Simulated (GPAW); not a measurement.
# Energy-loss spectra of RbCl at finite momentum

Wanted: the plasmon energy of RbCl and how it moves with q. The cell comes from an older database entry, whose edges can differ from later determinations, mostly by under a per cent.

Main program and level: GPAW 26.7.0; DFT, PBE, plane-wave PAW (GPAW data sets), scalar-relativistic, RPA, finite momentum transfer.

The database entry behind the starting cell differs from later determinations by our own check (about 0.5 % short), so it need not match the best structure at ambient conditions.

## 1. The structure

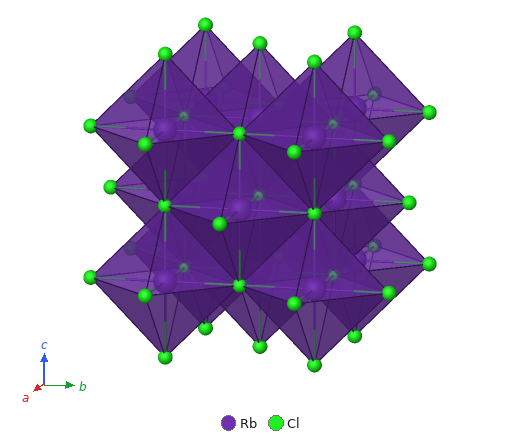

The starting structure, seen slightly off an axis (rubidium purple, chlorine green). This picture shows the conventional cell, with its axes. Some periodic images of atoms are drawn too.

Structure file:

```xyz
2
Lattice="0.0000 3.2740 3.2740 3.2740 0.0000 3.2740 3.2740 3.2740 0.0000" Properties=species:S:1:pos:R:3 pbc="T T T"
Rb    0.0000    0.0000    0.0000
Cl    3.2740    3.2740    3.2740
```

## 2. Bands for the response

At the fixed density, many empty bands are solved on the mesh of the response, since the spectrum sums over them.

This step: DFT, PBE, plane-wave PAW (GPAW data sets), scalar-relativistic, bands at fixed density (GPAW 26.7.0).

nscf.py

```python
from ase.dft.bandgap import bandgap
from gpaw import GPAW, FermiDirac

calc = GPAW('gs.gpw').fixed_density(kpts={'size': (9, 9, 9), 'gamma': True}, nbands=66, convergence={'bands': 60},
                                    occupations=FermiDirac(0.001), txt='nscf.txt')
print('gap (eV)', bandgap(calc, output=None)[0])
print('direct gap (eV)', bandgap(calc, direct=True, output=None)[0])
print('top band over the Fermi level (eV)', min(calc.get_eigenvalues(kpt=k)[59] for k in range(len(calc.get_ibz_k_points()))) - calc.get_fermi_level())
calc.write('full.gpw', mode='all')
```

Started as:

```bash
> OMP_NUM_THREADS=1 python nscf.py
```

Numbers of over 12 decimals in the logs are rounded to 6 here.

Output:

```text
Diagonalizing LCAO Hamiltonian
Converting LCAO to pw mode
convergence criteria:
- Maximum integral of absolute [eigenst]ate change: 4e-08 eV^2 / valence electron
maximum number of iterations: 150

SCF iterations
|iter     |      energy | eigst |  dens |
|iter:   1||             | +4.05 |       |
|iter:   2||             | +2.80 |       |
|iter:   3||             | +1.60 |       |
[...]
|iter:  15||             | -6.98 |       |
|iter:  16||             | -7.31 |       |
|iter:  17||             | -7.60c|       |
SCF steps: 17
  __  _  _
 | _ |_)|_||  |
 |__||  | ||/\| - 26.7.0

Versions:
  Python: 3.12.14
  ASE:    3.29.0
  Numpy:  2.5.5
  Scipy:  1.18.1
  Libxc:  7.0.0

Input parameters:
  mode=PW(ecut=500.0),
  convergence={'bands': 60},
  gpts=array([24, 24, 24]),
  kpts=MonkhorstPack(size=(9, 9, 9), gamma=True),
  maxiter=150,
  nbands=66,
  occupations=Occupations(name='fermi-dirac', width=0.001, fixmagmom=False),
  parallel={},
  xc=XC(name='PBE')

--- standard output ---
gap (eV) 5.050317
direct gap (eV) 5.050317
top band over the Fermi level (eV) 37.926068
```

Wall time 1.9 min (1 thread of Arm Neoverse V1, shared host); peak memory 0.22 GiB.

Read-outs, printed or worked out from the files:

- gap on the k-mesh: 5.050 eV
- direct gap on the mesh: 5.050 eV

## 3. Loss at finite momentum

At finite momentum transfer the loss function −Im 1/ε shows plasmons and single-particle transitions.

This step: DFT, PBE, plane-wave PAW (GPAW data sets), scalar-relativistic, RPA, finite momentum transfer (GPAW 26.7.0).

eels.py

```python
import numpy as np
from gpaw.response.df import DielectricFunction

df = DielectricFunction('full.gpw', frequencies={'type': 'nonlinear', 'domega0': 0.03, 'omega2': 8},
                        ecut=50,
                        eta=0.15,
                        nbands=60,
                        txt='df.txt')
for i, q_c in enumerate([[0.1111111111, 0.0000000000, 0.0000000000], [0.2222222222, 0.0000000000, 0.0000000000], [0.3333333333, 0.0000000000, 0.0000000000], [0.4444444444, 0.0000000000, 0.0000000000]]):
    df.get_eels_spectrum(xc='RPA', q_c=np.array(q_c), filename=f'eels_{i}.csv')
```

Started as:

```bash
> OMP_NUM_THREADS=1 python eels.py
```

Output:

```text
Using integrator: PointIntegrator
NonLinearFrequencyDescriptor(from 0.000 to 70.925 eV, 507 points)
Nonperiodic BCs:  [False False False]
Using integrator: PointIntegrator
NonLinearFrequencyDescriptor(from 0.000 to 70.925 eV, 507 points)
Nonperiodic BCs:  [False False False]

Calculating chi0 body with:
    Ground state adapter containing:
    Number of spins: 1
    Number of kpoints: 729
    Number of irreducible kpoints: 35
    Number of completely occupied states: 8
    Number of partially occupied states: 8

    Linear response parametrization:
    q_c: [0.1111111111, 0.0, 0.0]
    Number of frequency points: 507
    Planewave cutoff: 50.0
    Number of bands: 60
    Number of planewaves: 59
    Broadening (eta): 0.15

Integrating chi0 body.

Symmetries of q_c:
    Direct symmetries (Uq -> q): 6
    Indirect symmetries (TUq -> q): 0
In total 6 allowed symmetries.

165 groups of equivalent kpoints. 77.366255% reduction.

Integral kind: spectral function
```

The job ended after 90 s (1 thread; peak memory 0.29 GiB).

Numbers from this step:

```
centre of weight of the strongest loss peak in the window : 24.51 eV
```

The loss function −Im 1/ε(q,E) has structure finer than the step of the table below, so its rows give means over 2 eV, whole bins alone (the curve runs from 0 to 36 eV). Peaks (eV: height): q = 0.18 Å⁻¹ 21.1: 0.844, 22.6: 0.988, 25.4: 1.41, 29.5: 0.770; q = 0.37 Å⁻¹ 21.1: 0.834, 22.6: 0.947, 25.4: 1.36, 29.7: 0.779; q = 0.55 Å⁻¹ 19.0: 0.657, 22.6: 0.896, 25.4: 1.25, 29.7: 0.773; q = 0.74 Å⁻¹ 18.6: 0.634, 22.2: 0.839, 25.4: 1.11, 29.7: 0.752.

The momentum lies along (-0.58, 0.58, 0.58). Table of loss function −Im 1/ε(q,E) by energy loss; means over each step:

```csv
energy loss (eV),q = 0.18 Å⁻¹,q = 0.37 Å⁻¹,q = 0.55 Å⁻¹,q = 0.74 Å⁻¹
2,0.00165,0.00154,0.00140,0.00123
4,0.00550,0.00470,0.00396,0.00331
6,0.0645,0.0547,0.0412,0.0280
8,0.225,0.215,0.199,0.176
10,0.237,0.222,0.203,0.183
12,0.593,0.558,0.500,0.426
14,0.342,0.337,0.330,0.311
16,0.308,0.328,0.350,0.360
18,0.561,0.569,0.579,0.579
20,0.599,0.588,0.572,0.550
22,0.798,0.786,0.772,0.740
24,0.846,0.822,0.788,0.757
26,0.932,0.901,0.844,0.788
28,0.625,0.630,0.621,0.617
30,0.648,0.647,0.633,0.616
32,0.532,0.539,0.536,0.534
34,0.445,0.449,0.446,0.445
```

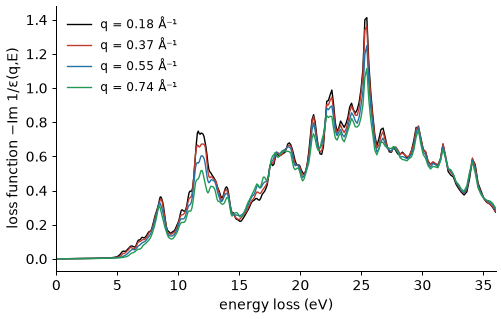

Loss function −Im 1/ε(q,E), plotted against energy loss.

## 4. What came out

```json
{
 "centre of weight of the strongest loss peak in the window (loss at finite momentum, q = 0.18 per Å)": "24.5 eV"
}
```

**Reading.** At q = 0.18 Å⁻¹ the loss function has distinct maxima near 11.6 eV, 21.1 eV, 22.5 eV and 25.4 eV. Loss at finite momentum: the centre of weight of the main loss peak, taken over the points above half height, moves from 24.5 eV at q = 0.18 Å⁻¹ to 24.8 eV at 0.74 Å⁻¹. Heights and fine structure depend on the k-mesh and the broadening typed. The window ends at 36 eV, and stronger loss can lie above it. Excitons are missing, and the PBE gap sets the onset of loss too low as a rule.

[Machine, clock and banner lines and Python warnings are left out of the logs.]

[Logs are printed without paths, hosts, clocks, repeated set-up lines and the standing remarks that a program may print on its own settings, such as how far it seeks lower states.]

[Hosts, paths, dates, database ids (printed as entryN), source tags and the programs' standing remarks are cut or masked in the printed files.]
